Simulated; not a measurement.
# BCO (doublet): from Hartree-Fock to the top rungs at distance C1–B2 = 2.890 Å, cc-pVDZ, part 2 of 2

Gaussian basis; cc-pVDZ, core rule «outside noble gas», up to 3 orbitals frozen. The steps go on from the part before.

### Step 7. CCSDT(Q) on ROHF

in.yaml

```yaml
crystal:
  periodic: [false, false, false]
  atoms:
    - {symbol: C, position_ang: [0.000000, 0.000000, 2.329300]}
    - {symbol: B, position_ang: [0.000000, 0.000000, -0.560700]}
    - {symbol: O, position_ang: [0.000000, 0.000000, -1.768600]}
basis:
  gaussian: {orbitals: cc-pVDZ}
magnetization: {spin_polarized: false, initial_magnetization: 1}
correlation: {method: ccsdt_q, electrons: outside_noble_gas}
```

Command:

```console
dft run in.yaml --threads 1 --pin off --events-out ev --progress --plain --max-ram 2393MiB
```

Standard output, shortened:

```text
Functional definition: HF
  name "HF"
  cite "Fock, Z. Phys. 61, 126 (1930) doi:10.1007/BF01340294"
  parent pbe
[...]
715 factors; integrals over basis functions are off by at most 1.4e-7 eV
[...]
mean field -3731.81611745 eV, -137.1417128005 hartree, gradient 2.8e-6 eV, S^2 0.750000; 13 other end points of the search recorded, 0 dependent functions left out
[...]
determinant -3731.81611745 eV, -137.1417128005 hartree, with singles and doubles -3742.51344401 eV, -137.5348323006 hartree
determinant -3731.17837904 eV, -137.1182763461 hartree, with singles and doubles -3740.61812128 eV, -137.4651804752 hartree
determinant -3731.16052120 eV, -137.1176200825 hartree, with singles and doubles -3740.65460401 eV, -137.4665211906 hartree
determinant -3731.13781957 eV, -137.1167858131 hartree, with singles and doubles -3740.71058456 eV, -137.4685784377 hartree
[...]
determinant -3731.29370708 eV, -137.1225145736 hartree, with singles and doubles -3742.50498810 eV, -137.5345215517 hartree
determinant -3731.29370708 eV, -137.1225145736 hartree, with singles and doubles -3742.58988764 eV, -137.5376415521 hartree
unrestricted determinant -3733.85508048 eV, -137.2166433097 hartree, S^2 1.7017
3 core orbitals not correlated: weight in the atoms' cores, before any rotation towards them, 1.000 or more for the frozen orbitals, at most 0.000 for the correlated occupied ones
reference -3731.81611745 eV, -137.1417128005 hartree; 7, 6 occupied and 32, 33 virtual orbitals, 715 factors
second order -9.41347185 eV of doubles, -0.07717023 eV of singles
cycle   1  -9.66430627 eV  change   -5.3e-1 eV  update   1.6e-1
[...]
cycle  53  -11.37713487 eV  change   -1.2e-7 eV  update   7.9e-7
perturbative correction -0.05310993 eV, -0.0019517538 hartree
WARN: these amplitudes may be one of several solutions (largest doubles amplitude 0.43, level shift 1.21 eV)
Total energy: -3743.24636225 eV, -137.5617665492 hartree
```

Wall time 59 s (1 thread of Intel Xeon Platinum 8488C, shared host); peak memory 0.58 GiB.

From the report: correlation -11.4302 eV; T1 0.060; largest double amplitude 0.43. The report flags that the cluster equations may have other roots.

### Step 8. CCSDT(Q) on UHF

Edit in.yaml of step 7 so:

```diff
@@ -8,3 +8,3 @@
   gaussian: {orbitals: cc-pVDZ}
-magnetization: {spin_polarized: false, initial_magnetization: 1}
+magnetization: {spin_polarized: true, initial_magnetization: 1}
 correlation: {method: ccsdt_q, electrons: outside_noble_gas}
```

Same command.

Standard output, shortened:

```text
Functional definition: HF
  name "HF"
  cite "Fock, Z. Phys. 61, 126 (1930) doi:10.1007/BF01340294"
  parent pbe
[...]
715 factors; integrals over basis functions are off by at most 1.4e-7 eV
[...]
mean field -3733.85508048 eV, -137.2166433097 hartree, gradient 1.6e-6 eV, S^2 1.701673; 23 other end points of the search recorded, 0 dependent functions left out
determinant -3733.85508048 eV, -137.2166433097 hartree, with singles and doubles -3742.67702547 eV, -137.5408438085 hartree
determinant -3733.67336191 eV, -137.2099652755 hartree, with singles and doubles -3742.40043134 eV, -137.5306791615 hartree
determinant -3733.27962421 eV, -137.1954956819 hartree, with singles and doubles -3742.19615407 eV, -137.5231721105 hartree
determinant -3733.05921735 eV, -137.1873958793 hartree, with singles and doubles -3741.84433261 eV, -137.5102429104 hartree
[...]
determinant -3733.67336191 eV, -137.2099652755 hartree, with singles and doubles -3742.40619615 eV, -137.5308910145 hartree
determinant -3733.27962421 eV, -137.1954956819 hartree, with singles and doubles -3742.36590428 eV, -137.5294103154 hartree
determinant -3731.91527018 eV, -137.1453565963 hartree, with singles and doubles -3742.47954441 eV, -137.5335865132 hartree
3 core orbitals not correlated: weight in the atoms' cores, before any rotation towards them, 1.000 or more for the frozen orbitals, at most 0.000 for the correlated occupied ones
reference -3733.85508048 eV, -137.2166433097 hartree; 7, 6 occupied and 32, 33 virtual orbitals, 715 factors
second order -8.06211024 eV of doubles, -0.00000000 eV of singles
cycle   1  -8.21202459 eV  change   -1.5e-1 eV  update   1.2e-1
[...]
cycle   6  -9.32358415 eV  change   -1.5e-7 eV  update   6.7e-7
perturbative correction -0.06087197 eV, -0.0022370036 hartree
Total energy: -3743.23953660 eV, -137.5615157111 hartree
```

Run time: 1.7 min. Hardware: 1 thread of Intel Xeon Platinum 8488C, shared host; peak memory 0.69 GiB.

From the report: ⟨S²⟩ of the determinant 1.702 (pure doublet: 0.75); correlation -9.3845 eV; T1 0.060; largest double amplitude 0.38. The determinant is far from a pure spin state, so its energy mixes those of several spin states (harmless only where they are near-degenerate, as at dissociation).

### Step 9. CASSCF and MRCISD+Q, 3 electrons in 3 orbitals

Edit in.yaml of step 8 so:

```diff
@@ -8,3 +8,3 @@
   gaussian: {orbitals: cc-pVDZ}
-magnetization: {spin_polarized: true, initial_magnetization: 1}
-correlation: {method: ccsdt_q, electrons: outside_noble_gas}
+magnetization: {spin_polarized: false, initial_magnetization: 1}
+correlation: {method: fic_mrcisd_q, electrons: outside_noble_gas, active_space: {window: {electrons: 3, orbitals: 3}}}
```

Launched as before.

Standard output, shortened:

```text
Functional definition: HF
  name "HF"
  cite "Fock, Z. Phys. 61, 126 (1930) doi:10.1007/BF01340294"
  parent pbe
[...]
393 factors; integrals over basis functions are off by at most 8.1e-4 eV
[...]
mean field -3731.81606827 eV, -137.1417109930 hartree, gradient 2.8e-6 eV, S^2 0.750000; 12 other end points of the search recorded, 0 dependent functions left out
reference -3731.81606827 eV, -137.1417109930 hartree; 10, 9 occupied and 32, 33 virtual orbitals, 393 factors
state -3733.91765596 eV, -137.2189429162 hartree
contracted CI cycle   1: correlation 0.00000000 eV, 0.0000000000 hartree, residual 2.86e1 eV
contracted CI cycle   2: correlation -7.75500914 eV, -0.2849913293 hartree, residual 4.97e0 eV
contracted CI cycle   3: correlation -8.11359234 eV, -0.2981690189 hartree, residual 1.58e0 eV
contracted CI cycle   4: correlation -8.14825027 eV, -0.2994426742 hartree, residual 4.70e-1 eV
[...]
contracted CI cycle   4: correlation -7.45013390 eV, -0.2737873709 hartree, residual 3.16e-1 eV
contracted CI cycle   5: correlation -7.45191628 eV, -0.2738528721 hartree, residual 9.38e-2 eV
contracted CI cycle   6: correlation -7.45213331 eV, -0.2738608480 hartree, residual 5.13e-2 eV
contracted CI cycle   7: correlation -7.45220147 eV, -0.2738633528 hartree, residual 2.97e-2 eV
contracted CI cycle   8: correlation -7.45222227 eV, -0.2738641173 hartree, residual 1.50e-2 eV
contracted CI cycle   9: correlation -7.45222691 eV, -0.2738642878 hartree, residual 7.01e-3 eV
contracted CI cycle  10: correlation -7.45222782 eV, -0.2738643212 hartree, residual 2.84e-3 eV
contracted CI cycle  11: correlation -7.45222796 eV, -0.2738643264 hartree, residual 1.02e-3 eV
state -3731.07198197 eV, -137.1143663260 hartree; corrected -3739.37803225 eV, -137.4196080437 hartree
state -3733.91765596 eV, -137.2189429162 hartree; corrected -3743.01531882 eV, -137.5532758596 hartree
Total energy: -3743.01531882 eV, -137.5532758596 hartree
```

Wall time 2.4 s (1 thread of Intel Xeon Platinum 8488C, shared host).

From the report: 5 determinants; active occupations 1.54, 1.00, 0.46.

### Step 10. CASSCF and NEVPT2, 3 electrons in 3 orbitals

Edit in.yaml of step 9 so:

```diff
@@ -9,2 +9,2 @@
 magnetization: {spin_polarized: false, initial_magnetization: 1}
-correlation: {method: fic_mrcisd_q, electrons: outside_noble_gas, active_space: {window: {electrons: 3, orbitals: 3}}}
+correlation: {method: sc_nevpt2, electrons: outside_noble_gas, active_space: {window: {electrons: 3, orbitals: 3}}}
```

Launched as before.

Standard output, shortened:

```text
Functional definition: HF
  name "HF"
  cite "Fock, Z. Phys. 61, 126 (1930) doi:10.1007/BF01340294"
  parent pbe
[...]
393 factors; integrals over basis functions are off by at most 8.1e-4 eV
[...]
mean field -3731.81606827 eV, -137.1417109930 hartree, gradient 2.8e-6 eV, S^2 0.750000; 12 other end points of the search recorded, 0 dependent functions left out
reference -3731.81606827 eV, -137.1417109930 hartree; 10, 9 occupied and 32, 33 virtual orbitals, 393 factors
state -3733.91765596 eV, -137.2189429162 hartree
state -3733.91765596 eV, -137.2189429162 hartree; corrected -3742.21482295 eV, -137.5238581792 hartree
state -3731.07198197 eV, -137.1143663260 hartree
state -3731.07198197 eV, -137.1143663260 hartree; corrected -3737.97934340 eV, -137.3682071766 hartree
state -3733.91765596 eV, -137.2189429162 hartree; corrected -3742.21482295 eV, -137.5238581792 hartree
Total energy: -3742.21482295 eV, -137.5238581792 hartree
```

It took 2 s on 1 thread of Intel Xeon Platinum 8488C, shared host.

From the report: 5 determinants; active occupations 1.54, 1.00, 0.46.

### Step 11. CASSCF and NEVPT2, 11 electrons in 11 orbitals

Edit in.yaml of step 10 so:

```diff
@@ -9,2 +9,2 @@
 magnetization: {spin_polarized: false, initial_magnetization: 1}
-correlation: {method: sc_nevpt2, electrons: outside_noble_gas, active_space: {window: {electrons: 3, orbitals: 3}}}
+correlation: {method: sc_nevpt2, electrons: outside_noble_gas, active_space: {window: {electrons: 11, orbitals: 11}, shells: [{species: B, l: s, shell: 2}, {species: B, l: p, shell: 2}, {species: C, l: s, shell: 2}, {species: C, l: p, shell: 2}, {species: O, l: p, shell: 2}]}}
```

Same command.

Standard output, shortened:

```text
Functional definition: HF
  name "HF"
  cite "Fock, Z. Phys. 61, 126 (1930) doi:10.1007/BF01340294"
  parent pbe
[...]
715 factors; integrals over basis functions are off by at most 1.4e-7 eV
[...]
mean field -3731.81611745 eV, -137.1417128005 hartree, gradient 2.8e-6 eV, S^2 0.750000; 12 other end points of the search recorded, 0 dependent functions left out
reference -3731.81611745 eV, -137.1417128005 hartree; 10, 9 occupied and 32, 33 virtual orbitals, 715 factors
state -3737.72058675 eV, -137.3586980451 hartree
state -3737.72058675 eV, -137.3586980451 hartree; corrected -3742.11693658 eV, -137.5202609214 hartree
Total energy: -3742.11693658 eV, -137.5202609214 hartree
Checks for a lower state left out: starts, orbital_swaps
```

Run time: 26 s. Hardware: 1 thread of Intel Xeon Platinum 8488C, shared host.

From the report: 53,336 determinants; active occupations 1.98, 1.95, 1.95, 1.95, 1.55, 1.00, 0.45, 0.05, 0.05, 0.05, 0.02.

### Step 12. Natural occupations

Natural occupations of the CASSCF valence state about the gap (report; correlated orbitals 2 to 11): 1.954, 1.954, 1.952, 1.555, 1.000, 0.447, 0.049, 0.046, 0.046, 0.020. The count of effectively unpaired electrons, Σ n²(2 − n)², is 2.01; a single determinant of this spin has 1.

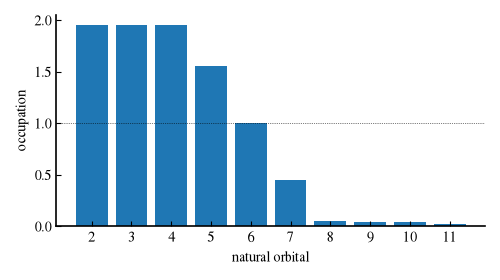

Natural occupations of the CASSCF valence state.

### Step 13. Misses and costs

No level here is safe as a reference; RCCSDT(Q) serves as a yardstick only. Rows without a time come out of other runs: HF, MP2 and CCSD of CCSD(T), CCSDT of CCSDT(Q), CASSCF and MRCISD of the multireference runs.

Differences are taken before rounding.

```csv
method,energy from the lowest RHF (kcal/mol),from RCCSDT(Q) (kcal/mol),time
RHF,0.00,+263.59,
UHF,-47.02,+216.57,
RMP2,-218.86,+44.73,
UMP2,-232.94,+30.65,
CISD,-211.93,+51.66,4.2 s
RCCSD,-248.57,+15.02,
UCCSD,-251.47,+12.11,
RCCSD(T),-261.51,+2.08,7.5 s
UCCSD(T),-258.84,+4.75,16 s
BCCD(T),-259.41,+4.18,8.5 s
RCCSDT,-262.36,+1.22,
UCCSDT,-262.03,+1.56,
RCCSDT(Q),-263.59,0,59 s
UCCSDT(Q),-263.43,+0.16,1.7 min
CASSCF pair,-48.46,+215.13,
NEVPT2 pair,-239.80,+23.79,2 s
MRCISD pair,-236.46,+27.13,
MRCISD+Q pair,-258.26,+5.33,2.4 s
CASSCF valence,-136.16,+127.43,
NEVPT2 valence,-237.54,+26.05,26 s
```

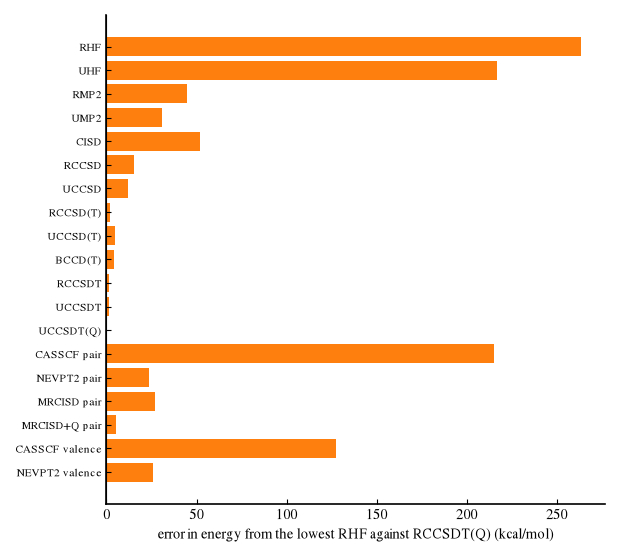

Deviations from RCCSDT(Q), method by method.

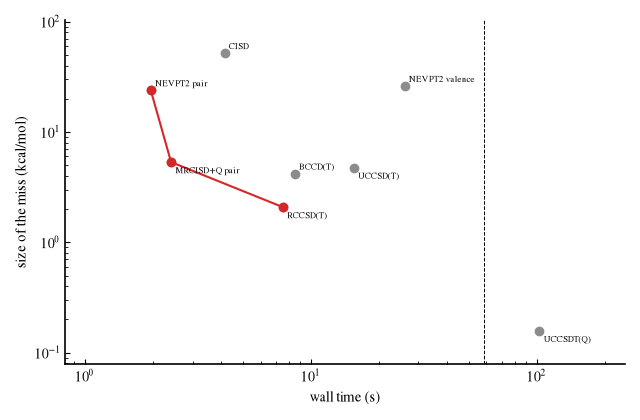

Accuracy for the time spent; red marks the levels that beat every quicker one drawn (of those quicker than the yardstick), and the dashed line is the time of RCCSDT(Q). Times are from a shared host.

The program flags RCCSD(T), BCCD(T), RCCSDT(Q) as in doubt (see the logs), so the zero of the table is itself unsure.

### Step 14. Results

The summary covers parts 1 to 2.

```
                      quantity            value
RCCSDT(Q) below the RHF energy      -11.4303 eV
           RMP2 from RCCSDT(Q)  +44.73 kcal/mol
           UMP2 from RCCSDT(Q)  +30.65 kcal/mol
          RCCSD from RCCSDT(Q)  +15.02 kcal/mol
       RCCSD(T) from RCCSDT(Q)   +2.08 kcal/mol
       UCCSD(T) from RCCSDT(Q)   +4.75 kcal/mol
      UCCSDT(Q) from RCCSDT(Q)   +0.16 kcal/mol
    NEVPT2 pair from RCCSDT(Q)  +23.79 kcal/mol
  MRCISD+Q pair from RCCSDT(Q)   +5.33 kcal/mol
 NEVPT2 valence from RCCSDT(Q)  +26.05 kcal/mol
                 T1 diagnostic            0.079
effectively unpaired electrons             2.01
```

RCCSD(T) misses by +2.08 kcal/mol, 0.8 % of the correlation energy. CCSD(T) misses by +2.08 kcal/mol on the restricted determinant and by +4.75 kcal/mol on the unrestricted one; the two need not hold the same state or core. With 2.0 effectively unpaired electrons against 1 the state is strongly multireference. Warnings: spin contamination; large T1 diagnostic.
